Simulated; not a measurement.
# CH₅ClO₂Si: geometry relaxation

The run: geometry relaxation of CH₅ClO₂Si. Method and program: RKS PBE0-D4/def2-SVP.

The input holds or restrains some coordinates. Figures and captions count atoms from 1; the log counts them from 0 in places.

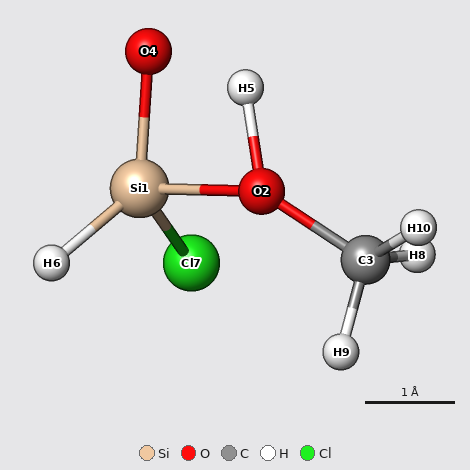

**Figure 1.** The input geometry (ball-and-stick view, seen at a tilt; atoms are numbered from 1 in the order of the input). Bond lengths as drawn: Cl–Si 2.01 Å, C–H 1.09 Å, C–O 1.41 Å, H–O 1.20 Å, H–Si 1.44 Å and O–Si 1.56 to 1.79 Å.

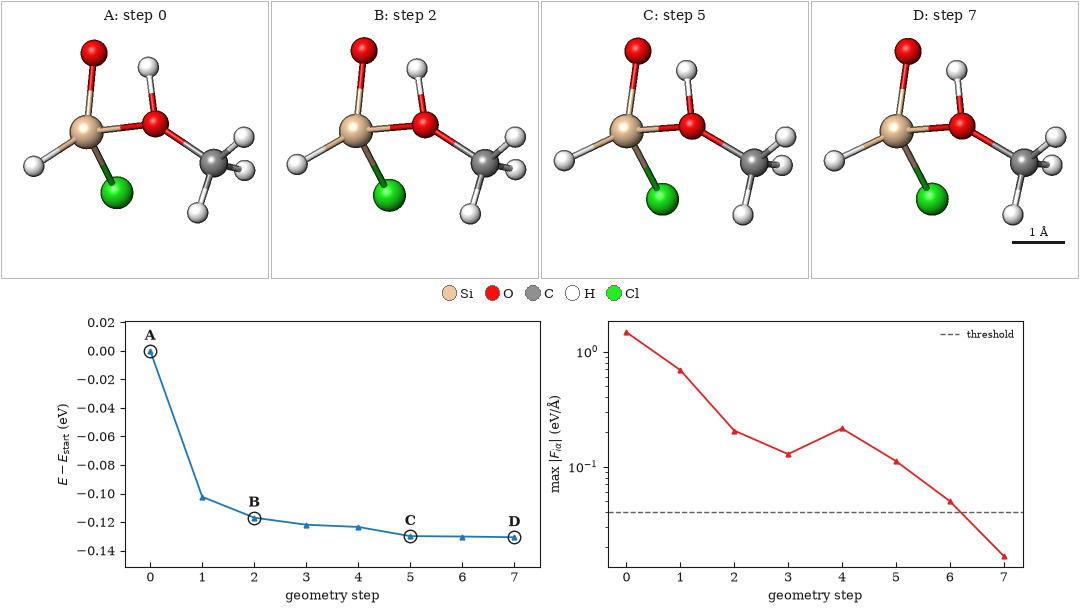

**Figure 2.** Frames of the restrained relaxation (ball-and-stick view, seen at a tilt) above the curves, on which the letters mark them (the first geometry is step 0 here and step 1 in the log).

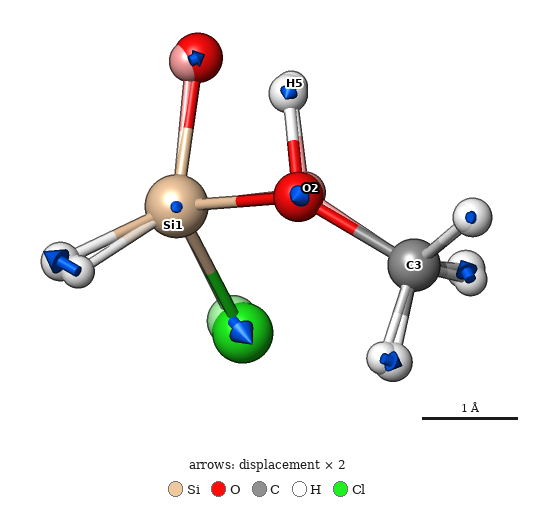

**Figure 3.** Start (faint) and end (solid) with the displacements as blue arrows, magnified 2 times (ball-and-stick view, seen at a tilt). The two geometries are laid on each other by the best rigid fit. The atom that moves furthest after the best rigid fit is H6 (0.25 Å). Largest moves by element: H 0.25 Å, Cl 0.22 Å, O 0.14 Å, Si 0.04 Å, C 0.03 Å. Among the contacts that change: Si1–Cl7 2.013 → 2.060 Å, Si1–H6 1.442 → 1.476 Å, Si1–O4 1.558 → 1.591 Å, O2–C3 1.407 → 1.420 Å. Among the angles that change: C3–O2–H5 132.2° → 125.0°, O2–Si1–H6 104.1° → 109.6°, Si1–O2–H5 75.8° → 72.4°. Over 7 geometry steps the energy falls by 0.131 eV. The largest force component goes from 1.5 to 0.017 eV/Å. (Atoms are counted from 1 in the order of the input.)

These pictures come from the run below.

### Input
```yaml
crystal:
  periodic: [false, false, false]
  atoms:
    - {symbol: Si, position_ang: [-0.530300, 1.389900, 0.211300]}
    - {symbol: O, position_ang: [0.495000, -0.080400, 0.303600]}
    - {symbol: C, position_ang: [0.311200, -1.423800, -0.073500]}
    - {symbol: O, position_ang: [0.805200, 2.099700, -0.162600]}
    - {symbol: H, position_ang: [1.241100, 0.774700, -0.091600]}
    - {symbol: H, position_ang: [-1.167800, 1.454100, 1.502900]}
    - {symbol: Cl, position_ang: [-1.937800, 1.109400, -1.200200]}
    - {symbol: H, position_ang: [0.043600, -1.498400, -1.130200]}
    - {symbol: H, position_ang: [-0.493100, -1.849800, 0.527700]}
    - {symbol: H, position_ang: [1.233000, -1.975400, 0.112800]}
basis:
  gaussian: {orbitals: def2-SVP}
hamiltonian: {xc: pbe0, dispersion: d4}
relax: {f_tol: 0.04, max_steps: 150, escape_saddle: false, constraints: [{distance: [1, 4]}, {distance: [0, 1]}, {distance: [3, 4]}]}
```

Run as:
```bash
dft run in.yaml --threads 4 --pin off --events-out ev --progress --plain --max-ram 9574MiB
```

### Log
```
Functional definition: PBE0
  name "PBE0"
  cite "Adamo & Barone, J. Chem. Phys. 110, 6158 (1999) doi:10.1063/1.478522"
  cite "Perdew, Burke & Ernzerhof, Phys. Rev. Lett. 77, 3865 (1996) doi:10.1103/PhysRevLett.77.3865"
  parent pbe
  parameter a = 0.25
  parameter kappa = 0.804
  parameter beta = 0.06672455060314922
  exchange = (1 - a)*pbe_x(kappa = kappa, mu = beta*pi^2/3) + a*exact_x
  correlation = pbe_c(beta = beta)
1062 factors; integrals over basis functions are off by at most 5.0e-4 eV
mean field evaluation 1: about -25583.7563 eV, gradient 6.1e1 eV
mean field evaluation 2: about -25566.7006 eV, gradient 1.1e2 eV
mean field evaluation 4: about -25590.6155 eV, gradient 7.1e0 eV
mean field evaluation 8: about -25590.7222 eV, gradient 4.6e-1 eV
mean field evaluation 16: about -25590.7226 eV, gradient 5.6e-5 eV
mean field -25590.72264467 eV, -940.4417111770 hartree, gradient 5.6e-5 eV, S^2 0.000000; 0 other end points of the search recorded, 0 dependent functions left out
the calculation of the forces begins
reference -25590.72267025 eV, -940.4417121169 hartree; 29, 29 occupied and 74, 74 virtual orbitals, 1062 factors
relax step   1: F+E_penalty+E_count = -25590.91172776 eV  Δ(F+E_penalty+E_count) = +0.000e0 eV  max|allowed force component| = 1.474e0 eV/Å  Δτ_max = 0.0000 Å  (27 SCF iters, accepted)
  distance O 1 - H 4 held at 1.201684 Å   reaction = -4.8025e-2 eV/Å
  distance Si 0 - O 1 held at 1.794865 Å   reaction = +3.0426e-1 eV/Å
  distance O 3 - H 4 held at 1.396666 Å   reaction = +6.8675e-1 eV/Å
these checks for a lower state are left out or cut short: starts, cluster_reference, orbital_swaps, neighbouring_geometries, increment
1062 factors; integrals over basis functions are off by at most 5.1e-4 eV
mean field -25590.82680190 eV, -940.4455388846 hartree, gradient 7.1e-6 eV, S^2 0.000000; 0 other end points of the search recorded, 0 dependent functions left out
the calculation of the forces begins
reference -25590.82682753 eV, -940.4455398263 hartree; 29, 29 occupied and 74, 74 virtual orbitals, 1062 factors
relax step   2: F+E_penalty+E_count = -25591.01407079 eV  Δ(F+E_penalty+E_count) = -1.023e-1 eV  max|allowed force component| = 6.907e-1 eV/Å  Δτ_max = 0.0951 Å  (30 SCF iters, accepted)
  distance O 1 - H 4 held at 1.201684 Å   reaction = -1.3367e-1 eV/Å
  distance Si 0 - O 1 held at 1.794865 Å   reaction = +1.2117e-1 eV/Å
  distance O 3 - H 4 held at 1.396666 Å   reaction = +9.1044e-1 eV/Å
these checks for a lower state are left out or cut short: starts, cluster_reference, orbital_swaps, neighbouring_geometries, increment
1062 factors; integrals over basis functions are off by at most 5.0e-4 eV
mean field -25590.84090743 eV, -940.4460572531 hartree, gradient 8.4e-6 eV, S^2 0.000000; 0 other end points of the search recorded, 0 dependent functions left out
the calculation of the forces begins
reference -25590.84093291 eV, -940.4460581896 hartree; 29, 29 occupied and 74, 74 virtual orbitals, 1062 factors
relax step   3: F+E_penalty+E_count = -25591.02867116 eV  Δ(F+E_penalty+E_count) = -1.460e-2 eV  max|allowed force component| = 2.057e-1 eV/Å  Δτ_max = 0.0594 Å  (30 SCF iters, accepted)
  distance O 1 - H 4 held at 1.201684 Å   reaction = -1.3986e-1 eV/Å
  distance Si 0 - O 1 held at 1.794865 Å   reaction = +1.1163e-1 eV/Å
  distance O 3 - H 4 held at 1.396666 Å   reaction = +1.0183e0 eV/Å
these checks for a lower state are left out or cut short: starts, cluster_reference, orbital_swaps, neighbouring_geometries, increment
1062 factors; integrals over basis functions are off by at most 4.9e-4 eV
mean field evaluation 32: about -25590.8212 eV, gradient 1.6e0 eV
mean field -25590.84546665 eV, -940.4462248014 hartree, gradient 8.6e-6 eV, S^2 0.000000; 0 other end points of the search recorded, 0 dependent functions left out
the calculation of the forces begins
reference -25590.84549201 eV, -940.4462257332 hartree; 29, 29 occupied and 74, 74 virtual orbitals, 1062 factors
relax step   4: F+E_penalty+E_count = -25591.03362301 eV  Δ(F+E_penalty+E_count) = -4.952e-3 eV  max|allowed force component| = 1.284e-1 eV/Å  Δτ_max = 0.0355 Å  (30 SCF iters, accepted)
  distance O 1 - H 4 held at 1.201684 Å   reaction = -1.4420e-1 eV/Å
  distance Si 0 - O 1 held at 1.794865 Å   reaction = +7.7179e-2 eV/Å
  distance O 3 - H 4 held at 1.396666 Å   reaction = +1.0625e0 eV/Å
these checks for a lower state are left out or cut short: starts, cluster_reference, orbital_swaps, neighbouring_geometries, increment
1062 factors; integrals over basis functions are off by at most 4.7e-4 eV
mean field -25590.84597250 eV, -940.4462433911 hartree, gradient 1.8e-5 eV, S^2 0.000000; 0 other end points of the search recorded, 0 dependent functions left out
the calculation of the forces begins
reference -25590.84599783 eV, -940.4462443217 hartree; 29, 29 occupied and 74, 74 virtual orbitals, 1062 factors
relax step   5: F+E_penalty+E_count = -25591.03517145 eV  Δ(F+E_penalty+E_count) = -1.548e-3 eV  max|allowed force component| = 2.146e-1 eV/Å  Δτ_max = 0.0719 Å  (29 SCF iters, accepted)
  distance O 1 - H 4 held at 1.201684 Å   reaction = -1.0226e-1 eV/Å
  distance Si 0 - O 1 held at 1.794865 Å   reaction = +2.8699e-2 eV/Å
  distance O 3 - H 4 held at 1.396666 Å   reaction = +1.0254e0 eV/Å
these checks for a lower state are left out or cut short: starts, cluster_reference, orbital_swaps, neighbouring_geometries, increment
1062 factors; integrals over basis functions are off by at most 4.7e-4 eV
mean field -25590.85170998 eV, -940.4464542395 hartree, gradient 9.0e-5 eV, S^2 0.000000; 0 other end points of the search recorded, 0 dependent functions left out
the calculation of the forces begins
reference -25590.85173522 eV, -940.4464551670 hartree; 29, 29 occupied and 74, 74 virtual orbitals, 1062 factors
relax step   6: F+E_penalty+E_count = -25591.04161653 eV  Δ(F+E_penalty+E_count) = -6.445e-3 eV  max|allowed force component| = 1.118e-1 eV/Å  Δτ_max = 0.0426 Å  (27 SCF iters, accepted)
  distance O 1 - H 4 held at 1.201684 Å   reaction = -1.0099e-1 eV/Å
  distance Si 0 - O 1 held at 1.794865 Å   reaction = -4.6459e-2 eV/Å
  distance O 3 - H 4 held at 1.396666 Å   reaction = +1.0073e0 eV/Å
these checks for a lower state are left out or cut short: starts, cluster_reference, orbital_swaps, neighbouring_geometries, increment
1062 factors; integrals over basis functions are off by at most 4.5e-4 eV
mean field -25590.85215011 eV, -940.4464704141 hartree, gradient 9.0e-5 eV, S^2 0.000000; 0 other end points of the search recorded, 0 dependent functions left out
the calculation of the forces begins
reference -25590.85217537 eV, -940.4464713422 hartree; 29, 29 occupied and 74, 74 virtual orbitals, 1062 factors
relax step   7: F+E_penalty+E_count = -25591.04187952 eV  Δ(F+E_penalty+E_count) = -2.630e-4 eV  max|allowed force component| = 5.011e-2 eV/Å  Δτ_max = 0.0188 Å  (28 SCF iters, accepted)
  distance O 1 - H 4 held at 1.201684 Å   reaction = -1.0274e-1 eV/Å
  distance Si 0 - O 1 held at 1.794865 Å   reaction = -8.3527e-2 eV/Å
  distance O 3 - H 4 held at 1.396666 Å   reaction = +1.0210e0 eV/Å
these checks for a lower state are left out or cut short: starts, cluster_reference, orbital_swaps, neighbouring_geometries, increment
1062 factors; integrals over basis functions are off by at most 4.6e-4 eV
mean field -25590.85243669 eV, -940.4464809455 hartree, gradient 2.6e-5 eV, S^2 0.000000; 0 other end points of the search recorded, 0 dependent functions left out
the calculation of the forces begins
reference -25590.85246193 eV, -940.4464818732 hartree; 29, 29 occupied and 74, 74 virtual orbitals, 1062 factors
relax step   8: F+E_penalty+E_count = -25591.04239957 eV  Δ(F+E_penalty+E_count) = -5.200e-4 eV  max|allowed force component| = 1.673e-2 eV/Å  Δτ_max = 0.0128 Å  (24 SCF iters, accepted)
  distance O 1 - H 4 held at 1.201684 Å   reaction = -9.3121e-2 eV/Å
  distance Si 0 - O 1 held at 1.794865 Å   reaction = -6.3690e-2 eV/Å
  distance O 3 - H 4 held at 1.396666 Å   reaction = +1.0022e0 eV/Å
1062 factors; integrals over basis functions are off by at most 4.6e-4 eV
mean field evaluation 64: about -25584.0432 eV, gradient 6.0e1 eV
mean field -25590.85243669 eV, -940.4464809455 hartree, gradient 2.6e-5 eV, S^2 0.000000; 1 other end points of the search recorded, 0 dependent functions left out
the calculation of the forces begins
reference -25590.85246193 eV, -940.4464818732 hartree; 29, 29 occupied and 74, 74 virtual orbitals, 1062 factors
Total energy: -25591.04242481 eV, -940.4534628803 hartree
Atom 0 at    -0.499519     1.377312     0.238106 Å, force    -0.018070     0.059731    -0.001195 eV/Å
Atom 1 at     0.481171    -0.112140     0.441376 Å, force    -0.020014    -0.123420     0.039415 eV/Å
Atom 2 at     0.308610    -1.412329    -0.103576 Å, force    -0.005260     0.014472    -0.000680 eV/Å
Atom 3 at     0.852435     2.071551    -0.232042 Å, force     0.234056    -0.963247     0.157250 eV/Å
Atom 4 at     1.199637     0.736305    -0.014685 Å, force    -0.193919     1.022536    -0.190028 eV/Å
Atom 5 at    -1.181674     1.698311     1.507507 Å, force     0.003097    -0.005489    -0.006995 eV/Å
Atom 6 at    -1.958136     0.903504    -1.137647 Å, force    -0.000728    -0.003140    -0.000660 eV/Å
Atom 7 at     0.084425    -1.368147    -1.180400 Å, force     0.002842    -0.002876     0.006475 eV/Å
Atom 8 at    -0.519404    -1.912609     0.417898 Å, force     0.000948     0.001917    -0.004095 eV/Å
Atom 9 at     1.232554    -1.981759     0.063663 Å, force    -0.002951    -0.000484     0.000513 eV/Å
Dipole moment:    -0.120007    -0.764148     0.190220 e Å
```

### Trajectory as extended XYZ (Å, eV, eV/Å), 8 frames, from step=1 to step=8
```
10
Properties=species:S:1:pos:R:3:forces:R:3 step=1 energy=-25590.91173
Si   -0.5303    1.3899    0.2113    0.2238  -0.8419   0.4243
O     0.4950   -0.0804    0.3036    0.0455  -0.2577   0.1064
C     0.3112   -1.4238   -0.0735    0.0184   0.1343  -0.1173
O     0.8052    2.0997   -0.1626    1.6879   0.3316  -0.4254
H     1.2411    0.7747   -0.0916   -0.8323   1.0020   0.0695
H    -1.1678    1.4541    1.5029   -0.4531   0.2374   0.6022
Cl   -1.9378    1.1094   -1.2002   -0.6567  -0.1687  -0.5940
H     0.0436   -1.4984   -1.1302   -0.0659  -0.0867  -0.3108
H    -0.4931   -1.8498    0.5277   -0.1941  -0.1844   0.1766
H     1.2330   -1.9754    0.1128    0.2264  -0.1658   0.0684
10
Properties=species:S:1:pos:R:3:forces:R:3 step=2 energy=-25591.01407
Si   -0.5064    1.3909    0.2292   -0.4683  -0.4411   0.1016
O     0.4950   -0.0962    0.3146   -0.1429   0.0266   0.1459
C     0.3155   -1.4390   -0.0865   -0.0152  -0.0196  -0.0938
O     0.8293    2.1231   -0.1656    0.9416  -0.5871  -0.1201
H     1.2143    0.7836   -0.0763   -0.2877   1.0354  -0.1265
H    -1.1941    1.5439    1.5199   -0.0671   0.0773   0.0960
Cl   -1.9582    1.0817   -1.1985    0.0205  -0.0624   0.0174
H     0.0527   -1.5101   -1.1515   -0.0130   0.0143  -0.0679
H    -0.4899   -1.8843    0.5119   -0.0411  -0.0290   0.0315
H     1.2420   -1.9936    0.1029    0.0731  -0.0143   0.0160
10
Properties=species:S:1:pos:R:3:forces:R:3 step=3 energy=-25591.02867
Si   -0.5025    1.3934    0.2407   -0.1441  -0.1802  -0.0024
O     0.4888   -0.1002    0.3299   -0.1325   0.0578   0.1937
C     0.3114   -1.4384   -0.0952   -0.0039  -0.0290  -0.0719
O     0.8459    2.1237   -0.1695    0.3798  -0.9708   0.0602
H     1.2054    0.7778   -0.0695   -0.1665   1.0638  -0.1580
H    -1.2035    1.5979    1.5269    0.0419   0.0187  -0.0434
Cl   -1.9463    1.0251   -1.1850    0.0212  -0.0059   0.0366
H     0.0545   -1.4914   -1.1649   -0.0014   0.0183   0.0174
H    -0.4959   -1.8966    0.4948    0.0118   0.0108  -0.0224
H     1.2422   -1.9914    0.0919   -0.0062   0.0165  -0.0099
10
Properties=species:S:1:pos:R:3:forces:R:3 step=4 energy=-25591.03362
Si   -0.5030    1.3888    0.2415    0.0620  -0.0129  -0.0312
O     0.4876   -0.1037    0.3536   -0.1317   0.0083   0.1731
C     0.3109   -1.4347   -0.0980   -0.0079  -0.0104  -0.0722
O     0.8529    2.1146   -0.1750    0.1602  -1.0934   0.0982
H     1.2045    0.7678   -0.0594   -0.1597   1.0923  -0.1467
H    -1.2045    1.6329    1.5208    0.0448  -0.0150  -0.0438
Cl   -1.9489    0.9926   -1.1744    0.0296  -0.0031   0.0253
H     0.0562   -1.4643   -1.1695    0.0037   0.0046   0.0306
H    -0.4983   -1.9046    0.4803    0.0196   0.0132  -0.0223
H     1.2427   -1.9893    0.0803   -0.0207   0.0164  -0.0111
10
Properties=species:S:1:pos:R:3:forces:R:3 step=5 energy=-25591.03517
Si   -0.5045    1.3851    0.2360    0.0538  -0.0212  -0.1120
O     0.4710   -0.1117    0.4075   -0.0346  -0.0052   0.2460
C     0.3096   -1.4219   -0.1076    0.0686  -0.0045   0.0320
O     0.8504    2.0765   -0.2349    0.2374  -0.9531   0.3083
H     1.2082    0.7480    0.0056   -0.2689   1.0011  -0.3985
H    -1.1776    1.6909    1.5148    0.0127  -0.0069  -0.0151
Cl   -1.9735    0.9369   -1.1362   -0.0033   0.0008  -0.0008
H     0.0949   -1.4094   -1.1849   -0.0333   0.0297  -0.0698
H    -0.5158   -1.9151    0.4228   -0.0245  -0.0202   0.0015
H     1.2375   -1.9793    0.0771   -0.0079  -0.0204   0.0085
10
Properties=species:S:1:pos:R:3:forces:R:3 step=6 energy=-25591.04162
Si   -0.5012    1.3813    0.2353    0.0774   0.0539   0.0122
O     0.4763   -0.1103    0.4376   -0.0175  -0.1531   0.0384
C     0.3061   -1.4128   -0.1044    0.0246   0.0294   0.0048
O     0.8572    2.0741   -0.2267    0.1356  -0.9985   0.1645
H     1.2002    0.7376   -0.0107   -0.2038   1.0231  -0.1961
H    -1.1779    1.7000    1.5098   -0.0089  -0.0025  -0.0444
Cl   -1.9576    0.8976   -1.1404    0.0079   0.0271   0.0087
H     0.0813   -1.3735   -1.1813   -0.0107   0.0111   0.0079
H    -0.5178   -1.9165    0.4204    0.0021   0.0131  -0.0057
H     1.2335   -1.9773    0.0606   -0.0065  -0.0037   0.0097
10
Properties=species:S:1:pos:R:3:forces:R:3 step=7 energy=-25591.04188
Si   -0.4995    1.3745    0.2382   -0.0250   0.1194   0.0028
O     0.4828   -0.1138    0.4414   -0.0474  -0.1307   0.0296
C     0.3107   -1.4146   -0.1028   -0.0143   0.0163  -0.0052
O     0.8525    2.0709   -0.2297    0.2313  -0.9925   0.1523
H     1.1999    0.7351   -0.0160   -0.1848   1.0437  -0.1831
H    -1.1873    1.7016    1.5031    0.0209  -0.0246   0.0052
Cl   -1.9626    0.9155   -1.1376    0.0141  -0.0298  -0.0082
H     0.0827   -1.3706   -1.1791    0.0048  -0.0046   0.0113
H    -0.5151   -1.9160    0.4214    0.0050   0.0019  -0.0054
H     1.2361   -1.9825    0.0613   -0.0046   0.0009   0.0006
10
Properties=species:S:1:pos:R:3:forces:R:3 step=8 energy=-25591.04240
Si   -0.4995    1.3773    0.2381   -0.0181   0.0597  -0.0012
O     0.4812   -0.1121    0.4414   -0.0200  -0.1234   0.0394
C     0.3086   -1.4123   -0.1036   -0.0053   0.0145  -0.0007
O     0.8524    2.0716   -0.2320    0.2341  -0.9632   0.1573
H     1.1996    0.7363   -0.0147   -0.1939   1.0225  -0.1900
H    -1.1817    1.6983    1.5075    0.0031  -0.0055  -0.0070
Cl   -1.9581    0.9035   -1.1376   -0.0007  -0.0031  -0.0007
H     0.0844   -1.3681   -1.1804    0.0028  -0.0029   0.0065
H    -0.5194   -1.9126    0.4179    0.0009   0.0019  -0.0041
H     1.2326   -1.9818    0.0637   -0.0030  -0.0005   0.0005
```

### Results in brief

```tsv
quantity	value
outcome	converged under the restraints of the input
total energy	−25591.0424 eV
mean-field energy	−25590.8525 eV
dispersion energy	−0.1900 eV
SCF solution under orbital rotations	stable
largest force (length of the vector) at the end, held atoms and coordinates included	1.058 eV/Å
dipole moment	3.83 D
hardware	4 threads of AMD EPYC, 180 GiB of memory available, shared host
wall time	39 s (CPU time 1.8 min)
peak memory	0.24 GiB
```
